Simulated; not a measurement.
## Energy of BN along a shift of atoms along one path

System: BN (2 atoms in the cell).
Method: DFT LDA+D3(BJ), scalar-relativistic, plane waves, PAW, PAW set soft_1, no spin polarisation.

The 9 runs differ only in the geometry, by a shift of atoms along one path in a fixed cell. The shift s is measured from run 5: B1 moves along the Cartesian direction (0.00, 0.00, −1.00), and N2 with it in fixed proportion. The structure derives from a Materials Project entry.

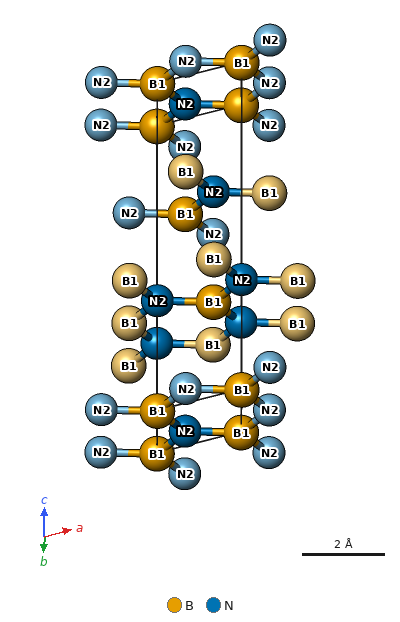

Figure 1. The structure of run 5 (ball-and-stick view of the cell 3 times as large as that of the calculation, set on its symmetry axes, seen at an oblique angle; neighbours outside the cell are drawn fainter; atoms are numbered from 1 in the order of the input).

### Input of run 5
```yaml
crystal:
  lattice:
    - [1.1912758815, 0.6877834508, 2.9814331897]
    - [-1.1912758815, 0.6877834508, 2.9814331897]
    - [0.0, -1.3755669017, 2.9814331897]
  atoms:
    - { symbol: B, position: [-0.0027805257, -0.0027805257, -0.0027805257] }
    - { symbol: "N", position: [0.3345704654, 0.3345704654, 0.3345704654] }
basis:
  ecutwfc: 520.0
kpoints:
  mp_grid: { grid: [12, 12, 12] }
hamiltonian:
  xc: lda
  pseudopotentials: { kind: paw, paw: { folder: soft_1 } }
  dispersion: d3bj
scf:
  occupations: { method: gaussian, width: 0.05 }
output:
  forces: true
  stress: true
  eigenvalues: true
```

Command:
```bash
dft run input.yaml --threads 1 --pin off --max-ram 2048MiB --backend cpu --events-out ev --progress --plain --runs-dir out
```

Run 4 differs from it as follows:
```diff
-    - { symbol: B, position: [-0.0027805257, -0.0027805257, -0.0027805257] }
-    - { symbol: "N", position: [0.3345704654, 0.3345704654, 0.3345704654] }
+    - { symbol: B, position: [3.69112e-05, 3.69112e-05, 3.69112e-05] }
+    - { symbol: "N", position: [0.3323960888, 0.3323960888, 0.3323960888] }
```

### Results, with one run withheld

```tsv
run	shift s of B1 (Å)	free energy per atom, from the lowest run given (meV)	pressure (GPa)	gap on the mesh (eV)	force along the path (eV/Å)
1	−0.1008	43.59	39.16	4.19	2.557
2	−0.0756	16.72	40.75	4.15	1.709
3	−0.0504	0.50	41.77	4.08	0.866
4	−0.0252	?	?	?	?
5	0.0000	0.00	42.07	3.91	−0.831
6	0.0252	15.92	41.36	3.79	−1.699
7	0.0504	42.90	40.08	3.66	−2.588
8	0.0756	81.25	38.27	3.52	−3.504
9	0.1008	131.34	35.97	3.37	−4.452
```

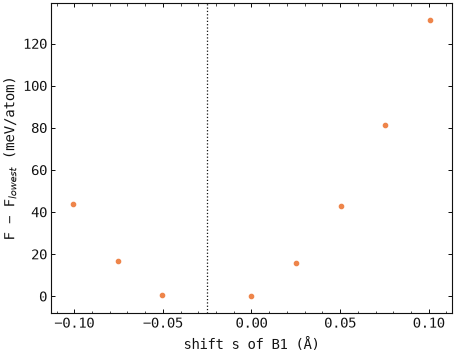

Figure 2. Free energy per atom of the runs given; the dotted line marks run 4.

Estimate the energy of run 4 from the others.

A cubic polynomial in the coordinate, fitted to the 8 runs given, misses them by at most 0.13 meV per atom. With x = s − 0.0032, it reads F = 1.2945 + 471.3 x + 8631.1 x² + 1881.1 x³ (meV per atom). At run 4 it gives −5.17 meV per atom, and the run itself gives −5.09. The slope of the fit gives a force −dF/ds of 0.029 eV/Å along the path (summed over the atoms that move), and the printed forces give 0.021 eV/Å. The fit has its minimum at s = −0.0244 Å. The gap on the mesh goes, without turning, from 4.19 eV in run 1 to 3.37 eV in run 9; run 4 has 4.00 eV. These are gaps of this functional on this mesh, which can miss the band edges; they aren't the measured gap.

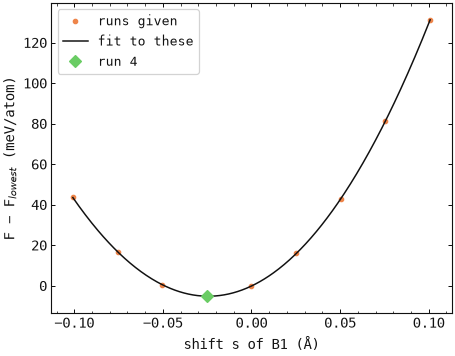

Figure 3. The fit and the withheld run.

### Output, shortened to warnings, some set-up lines, iterations and results (run 4)
```
Warning: [file] the record states the generating functional pbe (its physics header spells it `PBE`), which answers neither for hamiltonian.xc's functional nor for the lda family's — results may be inconsistent (PPs are generated against a specific XC)
Warning: [file] the record states the generating functional pbe (its physics header spells it `PBE`), which answers neither for hamiltonian.xc's functional nor for the lda family's — results may be inconsistent (PPs are generated against a specific XC)
Warning: the engine holds no damping parameters fitted to this dispersion correction and functional, so the run takes those fitted to pbe (hamiltonian.dispersion, under Limitations)
Basis set: ecut = 520 eV, 407 PW (Γ)
Symmetry: 6 space group operations
k-points: 189 of 1728 (time reversal used)
Initial density: superposition of atomic densities (chi_scale 0.1, normalization cell, long waves kept (reshape's long-wave potential 0.00 eV rms))
[...]
SCF iter   1: F=—  HF=-528.335366 eV  |F-HF|=—  |Δ(HF+E_count)|=         —  Δρ=1.85e-1  dr2=4.63e0  ethr=3.10e-3  ⟨swp⟩=4.3  Hψ=10248  notcnv=0
SCF iter   2: F=—  HF=-526.605091 eV  |F-HF|=—  |Δ(HF+E_count)|=    1.73e0  Δρ=7.72e-2  dr2=4.50e-1  ethr=3.10e-3  ⟨swp⟩=3.0  Hψ=5131  notcnv=0
SCF iter   3: F=—  HF=-526.458697 eV  |F-HF|=—  |Δ(HF+E_count)|=   1.46e-1  Δρ=2.43e-2  dr2=4.66e-2  ethr=3.10e-3  ⟨swp⟩=2.3  Hψ=3622  notcnv=0
SCF iter   4: F=—  HF=-526.445505 eV  |F-HF|=—  |Δ(HF+E_count)|=   1.32e-2  Δρ=8.16e-3  dr2=4.65e-3  ethr=5.83e-4  ⟨swp⟩=2.2  Hψ=2742  notcnv=0
SCF iter   5: F=—  HF=-526.444481 eV  |F-HF|=—  |Δ(HF+E_count)|=   1.02e-3  Δρ=1.08e-3  dr2=7.87e-5  ethr=5.82e-5  ⟨swp⟩=2.1  Hψ=2346  notcnv=0
SCF iter   6: F=—  HF=-526.444471 eV  |F-HF|=—  |Δ(HF+E_count)|=   1.01e-5  Δρ=1.01e-4  dr2=7.79e-7  ethr=9.84e-7  ⟨swp⟩=1.9  Hψ=2114  notcnv=0
SCF iter   7: F=-526.444471 eV  HF=-526.444471 eV  |F-HF|=1.73e-9  |Δ(HF+E_count)|=   7.94e-8  Δρ=5.72e-6  dr2=3.38e-9  ethr=1.25e-9  ⟨swp⟩=5.8  Hψ=8254  notcnv=0
SCF 1 converged in 7 iterations: F = -526.444471 eV  dr2 = 3.38e-9
SCF converged after 7 iterations
Free energy (F): -526.444471 eV
Harris-Foulkes:  -526.444471 eV  (|F-HF|=1.73e-9)
Internal energy: -526.444471 eV  (E = F + TS)
E sigma→0 (E₀):  -526.444471 eV
Fermi energy:    8.689269 eV
--- Per-component energies (eV) ---
  E_band       = -6.310426
  E_kinetic    = 189.030275
  E_local      = -291.156467  (includes V_loc(G=0)·N_el)
  E_nonlocal   = 46.390483
  E_hartree    = 95.575646
  E_xc         = -92.884115
  E_vxc        = -115.240409  (∫ρ·V_xc dr)
  E_paw        = -193.058659  (= ΣΔE_a)
  E_vpaw       = -26.485388  (= ΣTr[D̂ρ^β])
  E_aug_tail   = -0.000052  (compensation charges beyond the density's cutoff)
  E_ewald      = -280.117870
  E_disp       = -0.349591  (pairwise vdW)
  E_core_change = 0.125878  (= ΣΔE_core)
  E_smearing   = -0.000000  (= −TS)
  E_closure    = 0.000000  (closes the sum)
  Σ components = -526.444471   (vs F -526.444471, Δ=0.00e0)
--- Forces (eV/Å), atoms counted from 1 ---
  atom   1  B      0.00000000     0.00000000    -0.01194060
  atom   2  N     -0.00000000    -0.00000000     0.01175134
  max |Σ_I F_I| component: 1.89e-4 eV/Å
--- Stress (GPa, compression-positive) ---
       63.354541       0.000000       0.000000
        0.000000      63.354541       0.000000
        0.000000       0.000000      -0.064468
  P = ⅓ Tr σ = 42.2149 GPa (422.149 kbar)
```

Notes on the run: the PAW datasets were made with another functional; the dispersion correction has no parameters fitted for this combination and takes those fitted for PBE.

Timing: 9 timed runs behind this (LDA+D3(BJ) single point; inputs of 2 atoms) took 2.1 to 2.6 s of wall time each (median 2.3 s), on one thread of Intel Xeon 6975P-C (Granite Rapids). The hosts were shared, and the program was a development build.
